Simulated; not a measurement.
**AlH− (doublet): one geometry, many settings at distance Al1–H2 = 1.357 Å**

What do other methods and options give for AlH− (doublet) at this geometry, and how long do they take?

Method: the settings change from run to run; program: unnamed code, Gaussian basis.

19 further runs of the same task are left out: 11 that didn't finish, 8 set aside as unsound or not needed.

## Step 1: What is computed

The geometry derives from a PBE0/def2-TZVPD stationary point (not a proven minimum). One bond is set to the value named and the two fragments are kept rigid.

2 atoms, charge -1, spin multiplicity 2.

Atoms are counted from 1 here; the program's logs count them from 0.

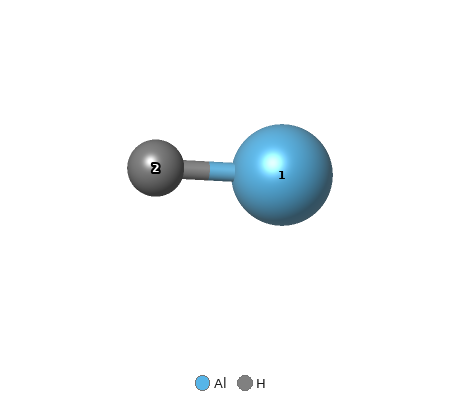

The geometry (aluminium blue, hydrogen grey); atoms are numbered from 1 in the order of the file.

## Step 2: NEVPT2(1,7)/6-31G

Contents of in.yaml:

```yaml
crystal:
  periodic: [false, false, false]
  atoms:
    - {symbol: Al, position_ang: [0.000000, 0.000000, 0.000000]}
    - {symbol: H, position_ang: [0.000000, 0.000000, 1.357000]}
basis:
  gaussian: {orbitals: 6-31G}
total_charge: -1
magnetization: {spin_polarized: false, initial_magnetization: 1}
correlation: {method: sc_nevpt2, electrons: valence, active_space: {window: {electrons: 1, orbitals: 7}}}
```

Command:

```bash
dft run in.yaml --threads 1 --pin off --events-out ev --progress --plain --max-ram 2393MiB
```

The program printed:

```text
Functional definition: HF
  name "HF"
  cite "Fock, Z. Phys. 61, 126 (1930) doi:10.1007/BF01340294"
  parent pbe
  exchange = exact_x
  correlation = 0
170 factors; integrals over basis functions are off by at most 1.3e-4 eV
mean field evaluation 1: about -6594.9028 eV, gradient 6.9e0 eV
mean field evaluation 2: about -6594.9047 eV, gradient 6.9e0 eV
mean field evaluation 4: about -6595.3223 eV, gradient 4.7e-1 eV
mean field evaluation 8: about -6595.3239 eV, gradient 2.6e-4 eV
mean field evaluation 16: about -6595.3239 eV, gradient 5.3e-7 eV
mean field -6595.32387679 eV, -242.3736820009 hartree, gradient 3.4e-6 eV, S^2 0.750000; 2 other end points of the search recorded, 0 dependent functions left out
reference -6595.32387679 eV, -242.3736820009 hartree; 8, 7 occupied and 7, 8 virtual orbitals, 170 factors
state -6595.32387679 eV, -242.3736820010 hartree
state -6595.32387679 eV, -242.3736820010 hartree; corrected -6595.97388529 eV, -242.3975693727 hartree
WARN: 6 active orbitals are nearly empty or full. The corrections depend on them more than the energy does, and are more stable in an active space without them
Total energy: -6595.97388529 eV, -242.3975693727 hartree
```

Run time: 0.15 s. Hardware: 1 thread of Arm Neoverse V2, shared host.

From the report: 2 determinants; active occupations 1.00, 0.00, 0.00, 0.00, 0.00, 0.00, 0.00. The report marks this result as in doubt.

## Step 3: CISDT/aug-cc-pVDZ

Contents of in.yaml:

```yaml
crystal:
  periodic: [false, false, false]
  atoms:
    - {symbol: Al, position_ang: [0.000000, 0.000000, 0.000000]}
    - {symbol: H, position_ang: [0.000000, 0.000000, 1.357000]}
basis:
  gaussian: {orbitals: aug-cc-pVDZ}
total_charge: -1
magnetization: {spin_polarized: false, initial_magnetization: 1}
correlation: {active_space: {ras: {orbitals: [2, 1, 28], electrons: 5, max_holes: 3, max_particles: 3}, fixed_orbitals: true}}
accuracy: high
scf: {lower_state_search: off}
output: {forces: true}
```

Same command.

The program printed:

```text
Functional definition: HF
  name "HF"
  cite "Fock, Z. Phys. 61, 126 (1930) doi:10.1007/BF01340294"
  parent pbe
  exchange = exact_x
  correlation = 0
these checks for a lower state are left out or cut short: starts, cluster_reference, orbital_swaps, neighbouring_geometries, increment
613 factors; integrals over basis functions are off by at most 3.5e-9 eV
mean field evaluation 1: about -6595.4285 eV, gradient 1.0e1 eV
mean field evaluation 2: about -6595.4298 eV, gradient 1.0e1 eV
mean field evaluation 4: about -6596.4889 eV, gradient 9.5e-1 eV
mean field evaluation 8: about -6596.5166 eV, gradient 5.1e-3 eV
mean field -6596.51658487 eV, -242.4175132143 hartree, gradient 6.2e-8 eV, S^2 0.750000; 0 other end points of the search recorded, 0 dependent functions left out
reference -6596.51658487 eV, -242.4175132143 hartree; 8, 7 occupied and 28, 29 virtual orbitals, 613 factors
state -6598.87539648 eV, -242.5041979422 hartree
the calculation of the forces begins
mean field evaluation 16: about -6596.5166 eV, gradient 6.2e-8 eV
Total energy: -6598.87539648 eV, -242.5041979422 hartree
Atom 0 at     0.000000     0.000000     0.000000 Å, force    -0.000000    -0.000000    -5.914969 eV/Å
Atom 1 at     0.000000     0.000000     1.357000 Å, force     0.000000     0.000000     5.914969 eV/Å
Dipole moment:     0.000000     0.000000     0.351841 e Å
Checks for a lower state left out: starts, cluster_reference, orbital_swaps, neighbouring_geometries, increment
```

It took 2.4 s on 1 thread of Arm Neoverse V2, shared host.

From the report: 35,967 determinants.

## Step 4: BCCD/aug-cc-pVDZ

Contents of in.yaml:

```yaml
crystal:
  periodic: [false, false, false]
  atoms:
    - {symbol: Al, position_ang: [0.000000, 0.000000, 0.000000]}
    - {symbol: H, position_ang: [0.000000, 0.000000, 1.357000]}
basis:
  gaussian: {orbitals: aug-cc-pVDZ}
total_charge: -1
magnetization: {spin_polarized: false, initial_magnetization: 1}
hamiltonian: {xc: {name: PBE0}}
correlation: {method: bccd, electrons: valence, diis_vectors: 1}
scf: {lower_state_search: off}
```

The command is unchanged.

The program printed:

```text
Functional definition: PBE0
  name "PBE0"
  cite "Adamo & Barone, J. Chem. Phys. 110, 6158 (1999) doi:10.1063/1.478522"
  cite "Perdew, Burke & Ernzerhof, Phys. Rev. Lett. 77, 3865 (1996) doi:10.1103/PhysRevLett.77.3865"
  parent pbe
  parameter a = 0.25
  parameter kappa = 0.804
  parameter beta = 0.06672455060314922
  exchange = (1 - a)*pbe_x(kappa = kappa, mu = beta*pi^2/3) + a*exact_x
  correlation = pbe_c(beta = beta)
these checks for a lower state are left out or cut short: stability, starts, cluster_reference, orbital_swaps, neighbouring_geometries, increment
356 factors; integrals over basis functions are off by at most 8.0e-4 eV
mean field evaluation 1: about -6607.5172 eV, gradient 6.8e0 eV
mean field evaluation 2: about -6607.5143 eV, gradient 6.8e0 eV
mean field evaluation 4: about -6607.9158 eV, gradient 3.5e-1 eV
mean field evaluation 8: about -6607.9189 eV, gradient 4.6e-2 eV
mean field evaluation 16: about -6607.9189 eV, gradient 1.3e-5 eV
mean field -6607.91890118 eV, -242.8365406101 hartree, gradient 2.6e-6 eV, S^2 0.750000; 0 other end points of the search recorded, 0 dependent functions left out
5 core orbitals not correlated: weight in the atoms' cores, before any rotation towards them, 1.000 or more for the frozen orbitals, at most 0.000 for the correlated occupied ones
reference -6596.41682876 eV, -242.4138472451 hartree; 3, 2 occupied and 28, 29 virtual orbitals, 356 factors
second order -1.77614183 eV of doubles, -0.07870717 eV of singles
cycle   1  -2.25203411 eV  change   -4.0e-1 eV  update   6.7e-2
cycle   2  -2.41233308 eV  change   -1.6e-1 eV  update   2.7e-2
cycle   3  -2.42838526 eV  change   -1.6e-2 eV  update   9.5e-3
cycle   4  -2.43066364 eV  change   -2.3e-3 eV  update   4.4e-3
cycle   5  -2.42923478 eV  change    1.4e-3 eV  update   1.6e-3
cycle   6  -2.42846045 eV  change    7.7e-4 eV  update   7.4e-4
cycle   7  -2.42812610 eV  change    3.3e-4 eV  update   3.8e-4
cycle   8  -2.42802185 eV  change    1.0e-4 eV  update   2.2e-4
cycle   9  -2.42796320 eV  change    5.9e-5 eV  update   1.4e-4
cycle  10  -2.42793472 eV  change    2.8e-5 eV  update   9.7e-5
cycle  11  -2.42791990 eV  change    1.5e-5 eV  update   6.4e-5
cycle  12  -2.42791810 eV  change    1.8e-6 eV  update   4.1e-5
cycle  13  -2.42791742 eV  change    6.8e-7 eV  update   2.7e-5
cycle  14  -2.42791786 eV  change   -4.4e-7 eV  update   1.8e-5
cycle  15  -2.42791774 eV  change    1.2e-7 eV  update   1.3e-5
cycle  16  -2.42791799 eV  change   -2.5e-7 eV  update   8.4e-6
cycle  17  -2.42791782 eV  change    1.6e-7 eV  update   5.4e-6
Total energy: -6598.84474658 eV, -242.5030715793 hartree
Checks for a lower state left out: stability, starts, cluster_reference, orbital_swaps, neighbouring_geometries, increment
```

Run time: 0.81 s. Hardware: 1 thread of Arm Neoverse V2, shared host.

From the report: correlation -2.4279 eV; largest double amplitude 0.09.

## Step 5: CASSCF(3,6)/6-31++G**

Contents of in.yaml:

```yaml
crystal:
  periodic: [false, false, false]
  atoms:
    - {symbol: Al, position_ang: [0.000000, 0.000000, 0.000000]}
    - {symbol: H, position_ang: [0.000000, 0.000000, 1.357000]}
basis:
  gaussian: {orbitals: "6-31++G**", point_charges: [{charge: -1.00, position_ang: [4.960, 0.127, 0.949]}]}
total_charge: -1
magnetization: {spin_polarized: false, initial_magnetization: 1}
correlation: {active_space: {window: {electrons: 3, orbitals: 6}, states: [{multiplicity: 2, weights: [0.5, 1, 0.5, 1]}, {multiplicity: 4, weights: [1]}]}}
accuracy: high
```

The command is unchanged.

The program printed:

```text
Functional definition: HF
  name "HF"
  cite "Fock, Z. Phys. 61, 126 (1930) doi:10.1007/BF01340294"
  parent pbe
  exchange = exact_x
  correlation = 0
445 factors; integrals over basis functions are off by at most 3.7e-9 eV
mean field evaluation 1: about -6592.6210 eV, gradient 9.6e0 eV
mean field evaluation 2: about -6592.6258 eV, gradient 9.6e0 eV
mean field evaluation 4: about -6593.5416 eV, gradient 9.3e-1 eV
mean field evaluation 8: about -6593.5573 eV, gradient 1.1e-2 eV
mean field evaluation 16: about -6593.5573 eV, gradient 3.2e-8 eV
mean field evaluation 32: about -6593.5565 eV, gradient 6.4e-2 eV
mean field -6593.55731753 eV, -242.3087621457 hartree, gradient 3.2e-8 eV, S^2 0.750000; 7 other end points of the search recorded, 0 dependent functions left out
reference -6593.55731753 eV, -242.3087621457 hartree; 8, 7 occupied and 21, 22 virtual orbitals, 445 factors
state -6594.03520748 eV, -242.3263242772 hartree
state -6593.95954511 eV, -242.3235437366 hartree
state -6592.62709553 eV, -242.2745771174 hartree
state -6592.49065854 eV, -242.2695631509 hartree
state -6592.98746727 eV, -242.2878205349 hartree
an earlier search ended where averaged states of different weights were degenerate, so these states were given the mean of their weights and the orbitals were optimised with it; in the result, neighbours among these states lie up to 1.4e-1 eV apart
Total energy: -6593.20073292 eV, -242.2956579028 hartree
```

Run time: 4.2 s. Hardware: 1 thread of Arm Neoverse V2, shared host.

From the report: 90 determinants; active occupations (of the averaged states) 1.63, 0.55, 0.41, 0.21, 0.18, 0.02.

## Step 6: CCSDT(Q)/B/aug-cc-pVDZ

Contents of in.yaml:

```yaml
crystal:
  periodic: [false, false, false]
  atoms:
    - {symbol: Al, position_ang: [0.000000, 0.000000, 0.000000]}
    - {symbol: H, position_ang: [0.000000, 0.000000, 1.357000]}
basis:
  gaussian: {orbitals: aug-cc-pVDZ}
total_charge: -1
magnetization: {spin_polarized: true, initial_magnetization: 1}
hamiltonian: {xc: {name: PBE}}
correlation: {method: ccsdt_q_b, electrons: valence, diis_vectors: 12}
```

The command is unchanged.

The program printed:

```text
Functional definition: PBE
  name "PBE"
  cite "Perdew, Burke & Ernzerhof, Phys. Rev. Lett. 77, 3865 (1996) doi:10.1103/PhysRevLett.77.3865"
  parent pbe
  parameter kappa = 0.804
  parameter beta = 0.06672455060314922
  exchange = pbe_x(kappa = kappa, mu = beta*pi^2/3)
  correlation = pbe_c(beta = beta)
585 factors; integrals over basis functions are off by at most 2.1e-7 eV
mean field evaluation 1: about -6606.8504 eV, gradient 6.3e0 eV
mean field evaluation 2: about -6606.8478 eV, gradient 6.3e0 eV
mean field evaluation 4: about -6607.2504 eV, gradient 1.3e0 eV
mean field evaluation 8: about -6607.2831 eV, gradient 1.1e-2 eV
mean field evaluation 16: about -6607.2345 eV, gradient 1.4e0 eV
mean field evaluation 32: about -6607.2831 eV, gradient 1.3e-4 eV
mean field evaluation 64: about -6607.2831 eV, gradient 3.6e-3 eV
mean field evaluation 96: about -6603.6088 eV, gradient 6.3e0 eV
mean field evaluation 128: about -6605.8266 eV, gradient 4.1e-2 eV
mean field evaluation 160: about -6605.8265 eV, gradient 6.5e-4 eV
mean field -6607.28311754 eV, -242.8131759921 hartree, gradient 4.2e-6 eV, S^2 0.754667; 14 other end points of the search recorded, 0 dependent functions left out
5 core orbitals not correlated: weight in the atoms' cores, before any rotation towards them, 1.000 or more for the frozen orbitals, at most 0.000 for the correlated occupied ones
reference -6596.38346432 eV, -242.4126211245 hartree; 3, 2 occupied and 28, 29 virtual orbitals, 585 factors
second order -1.77135223 eV of doubles, -0.08623554 eV of singles
cycle   1  -2.24813750 eV  change   -3.9e-1 eV  update   7.2e-2
cycle   2  -2.49672824 eV  change   -2.5e-1 eV  update   3.5e-2
cycle   3  -2.50345739 eV  change   -6.7e-3 eV  update   1.1e-2
cycle   4  -2.51006278 eV  change   -6.6e-3 eV  update   6.5e-3
cycle   5  -2.51147871 eV  change   -1.4e-3 eV  update   2.4e-3
cycle   6  -2.51032282 eV  change    1.2e-3 eV  update   1.3e-3
cycle   7  -2.51039060 eV  change   -6.8e-5 eV  update   5.9e-4
cycle   8  -2.51069804 eV  change   -3.1e-4 eV  update   2.9e-4
cycle   9  -2.51062072 eV  change    7.7e-5 eV  update   1.4e-4
cycle  10  -2.51052002 eV  change    1.0e-4 eV  update   6.7e-5
cycle  11  -2.51052223 eV  change   -2.2e-6 eV  update   3.1e-5
cycle  12  -2.51054151 eV  change   -1.9e-5 eV  update   1.5e-5
cycle  13  -2.51053954 eV  change    2.0e-6 eV  update   7.4e-6
cycle  14  -2.51053625 eV  change    3.3e-6 eV  update   3.1e-6
cycle  15  -2.51053616 eV  change    8.8e-8 eV  update   1.5e-6
cycle  16  -2.51053701 eV  change   -8.5e-7 eV  update   7.0e-7
cycle  17  -2.51053734 eV  change   -3.3e-7 eV  update   3.1e-7
perturbative correction -0.00228261 eV, -0.0000838844 hartree
Total energy: -6598.89628428 eV, -242.5049655546 hartree
```

It took 7 s on 1 thread of Arm Neoverse V2, shared host.

From the report: ⟨S²⟩ of the determinant 0.755 (pure doublet: 0.75); correlation -2.5128 eV; T1 0.022; largest double amplitude 0.10. The orbitals are Kohn-Sham ones, so correlation energy and T1 don't compare with those on Hartree-Fock orbitals.

## Step 7: CCSDT(Q)/B on ROHF/aug-cc-pVDZ

Contents of in.yaml:

```yaml
crystal:
  periodic: [false, false, false]
  atoms:
    - {symbol: Al, position_ang: [0.000000, 0.000000, 0.000000]}
    - {symbol: H, position_ang: [0.000000, 0.000000, 1.357000]}
basis:
  gaussian: {orbitals: aug-cc-pVDZ}
total_charge: -1
magnetization: {spin_polarized: false, initial_magnetization: 1}
correlation: {method: ccsdt_q_b, electrons: outside_noble_gas}
output: {forces: true}
```

Launched as before.

The program printed:

```text
Functional definition: HF
  name "HF"
  cite "Fock, Z. Phys. 61, 126 (1930) doi:10.1007/BF01340294"
  parent pbe
  exchange = exact_x
  correlation = 0
585 factors; integrals over basis functions are off by at most 2.1e-7 eV
mean field evaluation 1: about -6595.4285 eV, gradient 1.0e1 eV
mean field evaluation 2: about -6595.4281 eV, gradient 1.0e1 eV
mean field evaluation 4: about -6596.4863 eV, gradient 9.4e-1 eV
mean field evaluation 8: about -6596.5165 eV, gradient 4.6e-2 eV
mean field evaluation 16: about -6596.4868 eV, gradient 9.4e-1 eV
mean field evaluation 32: about -6594.0765 eV, gradient 3.8e0 eV
mean field evaluation 64: about -6595.9679 eV, gradient 3.9e-1 eV
mean field evaluation 96: about -6596.5163 eV, gradient 8.0e-2 eV
mean field evaluation 128: about -6595.9360 eV, gradient 1.3e-1 eV
mean field evaluation 160: about -6596.5166 eV, gradient 5.8e-3 eV
mean field evaluation 192: about -6595.2310 eV, gradient 1.5e-2 eV
mean field evaluation 224: about -6593.8974 eV, gradient 8.5e-2 eV
mean field evaluation 256: about -6596.5166 eV, gradient 5.5e-3 eV
mean field evaluation 288: about -6594.4136 eV, gradient 8.4e-2 eV
mean field evaluation 320: about -6594.9501 eV, gradient 4.5e0 eV
mean field evaluation 352: about -6593.9040 eV, gradient 1.2e-1 eV
mean field evaluation 384: about -6596.5166 eV, gradient 2.3e-4 eV
mean field evaluation 416: about -6594.4140 eV, gradient 2.5e-1 eV
mean field evaluation 448: about -6589.6653 eV, gradient 3.8e0 eV
mean field evaluation 480: about -6591.1449 eV, gradient 8.4e-4 eV
mean field evaluation 512: about -6595.2427 eV, gradient 3.1e-1 eV
mean field evaluation 544: about -6593.8972 eV, gradient 2.0e-3 eV
mean field evaluation 576: about -6594.9338 eV, gradient 3.6e-4 eV
mean field -6596.51658486 eV, -242.4175132139 hartree, gradient 6.6e-7 eV, S^2 0.750000; 18 other end points of the search recorded, 0 dependent functions left out
mean field evaluation 608: about -6596.6148 eV, gradient 1.7e-1 eV
mean field evaluation 640: about -6596.5763 eV, gradient 3.7e-1 eV
determinant -6596.51658486 eV, -242.4175132139 hartree, with singles and doubles -6598.87885835 eV, -242.5043251637 hartree
determinant -6595.92134008 eV, -242.3956383719 hartree, with singles and doubles -6598.04779309 eV, -242.4737840787 hartree
determinant -6595.23096948 eV, -242.3702677204 hartree, with singles and doubles -6597.49946167 eV, -242.4536332704 hartree
determinant -6594.93380664 eV, -242.3593471874 hartree, with singles and doubles -6597.28706325 eV, -242.4458277725 hartree
determinant -6594.41062639 eV, -242.3401206678 hartree, with singles and doubles -6596.86743390 eV, -242.4304066783 hartree
determinant -6593.89716595 eV, -242.3212513446 hartree, with singles and doubles -6596.01032898 eV, -242.3989086536 hartree
determinant -6591.14487017 eV, -242.2201063402 hartree, with singles and doubles -6593.86319844 eV, -242.3200030618 hartree
5 core orbitals not correlated: weight in the atoms' cores, before any rotation towards them, 1.000 or more for the frozen orbitals, at most 0.000 for the correlated occupied ones
reference -6596.51658486 eV, -242.4175132139 hartree; 3, 2 occupied and 28, 29 virtual orbitals, 585 factors
second order -1.72372772 eV of doubles, -0.02643752 eV of singles
cycle   1  -2.16485616 eV  change   -4.1e-1 eV  update   7.7e-2
cycle   2  -2.43276301 eV  change   -2.7e-1 eV  update   3.8e-2
cycle   3  -2.44103107 eV  change   -8.3e-3 eV  update   1.3e-2
cycle   4  -2.44772094 eV  change   -6.7e-3 eV  update   6.4e-3
cycle   5  -2.44698996 eV  change    7.3e-4 eV  update   3.0e-3
cycle   6  -2.44535816 eV  change    1.6e-3 eV  update   1.4e-3
cycle   7  -2.44582717 eV  change   -4.7e-4 eV  update   6.0e-4
cycle   8  -2.44609539 eV  change   -2.7e-4 eV  update   2.7e-4
cycle   9  -2.44592602 eV  change    1.7e-4 eV  update   1.4e-4
cycle  10  -2.44583471 eV  change    9.1e-5 eV  update   6.7e-5
cycle  11  -2.44584441 eV  change   -9.7e-6 eV  update   3.5e-5
cycle  12  -2.44586763 eV  change   -2.3e-5 eV  update   1.9e-5
cycle  13  -2.44587916 eV  change   -1.2e-5 eV  update   7.7e-6
cycle  14  -2.44587603 eV  change    3.1e-6 eV  update   3.4e-6
cycle  15  -2.44587290 eV  change    3.1e-6 eV  update   1.6e-6
cycle  16  -2.44587263 eV  change    2.7e-7 eV  update   7.5e-7
cycle  17  -2.44587264 eV  change   -1.0e-8 eV  update   3.8e-7
cycle  18  -2.44587277 eV  change   -1.3e-7 eV  update   1.8e-7
perturbative correction -0.00217281 eV, -0.0000798491 hartree
the calculation of the forces begins
Total energy: -6598.96463044 eV, -242.5074772297 hartree
Atom 0 at     0.000000     0.000000     0.000000 Å, force     0.000000     0.000000    -5.906329 eV/Å
Atom 1 at     0.000000     0.000000     1.357000 Å, force    -0.000000    -0.000000     5.906329 eV/Å
Dipole moment:    -0.000000    -0.000000     0.348382 e Å
```

It took 17 s on 1 thread of Arm Neoverse V2, shared host; peak memory 0.36 GiB.

From the report: correlation -2.4480 eV; T1 0.033; largest double amplitude 0.10.

## Step 8: All runs side by side

Where basis and cores are those of an earlier FCI/aug-cc-pVDZ run (-6598.9652 eV), and the state is the same kind, the miss against it is given. † marks a result that the program doubts.

```
                                                                level         correlated  functions  energy (eV)  from FCI (meV)    time
                                                  NEVPT2(1,7)/6-31G †            valence         15   -6595.9739                  0.15 s
                                                    CISDT/aug-cc-pVDZ  outside noble gas         36   -6598.8754            89.8   2.4 s
                                  BCCD/aug-cc-pVDZ (on PBE0 orbitals)            valence         36   -6598.8447           120.5  0.81 s
CASSCF(3,6)/6-31++G** (mean of several states, beside a point charge)                            29   -6593.2007                   4.2 s
                             CCSDT(Q)/B/aug-cc-pVDZ (on PBE orbitals)            valence         36   -6598.8963            68.9     7 s
                                       CCSDT(Q)/B on ROHF/aug-cc-pVDZ  outside noble gas         36   -6598.9646             0.6    17 s
```

## Step 9: Results

| quantity | value |
| --- | --- |
| runs | 6 |
| quickest | NEVPT2(1,7)/6-31G †, 0.15 s |
| slowest | CCSDT(Q)/B on ROHF/aug-cc-pVDZ, 17 s |

**Reading.** Total energies in different bases, with other cores or another treatment of relativity can't be set against each other. CCSDT(Q)/B on ROHF/aug-cc-pVDZ took 114 times as long as NEVPT2(1,7)/6-31G †; the jobs differ in more than the method. Among the correlated runs with a miss given, it spans +1 to +120 meV. Cores frozen from Kohn-Sham orbitals shift the total energy.
